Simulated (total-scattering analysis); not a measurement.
# Ripples in G(r) from a short Q range: amorphous CdTe

600 atoms of amorphous CdTe at 300 K were simulated by classical molecular dynamics, Stillinger-Weber II-VI potential (Zhou et al., Phys. Rev. B 88, 085309 (2013)). The density is 5.69 g/cm³. All curves are averages over 8.4 ps. How it was made: 600 atoms placed at random at 6.23 g/cm³, melted at 2600 K for 8 ps, cooled at 50 K/ps. So fast a quench leaves no time for crystals.

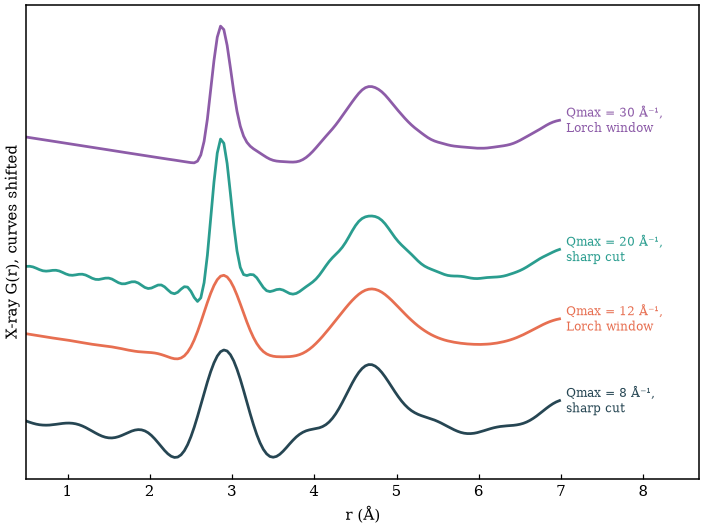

G(r) is the sine transform of Q(S(Q) − 1), and S(Q) is only known up to some Qmax. With a sharp cut and a larger Qmax narrow peaks get sharper: the one at 2.86 Å rises from 1.8 Å⁻² at 8 Å⁻¹ to 3.4 Å⁻² at 20 Å⁻¹.

Measured cost: 74 s on 1 thread of Arm Neoverse V1, shared host (LAMMPS, dynamics of 57742 steps in all, CdTe, 600 atoms).
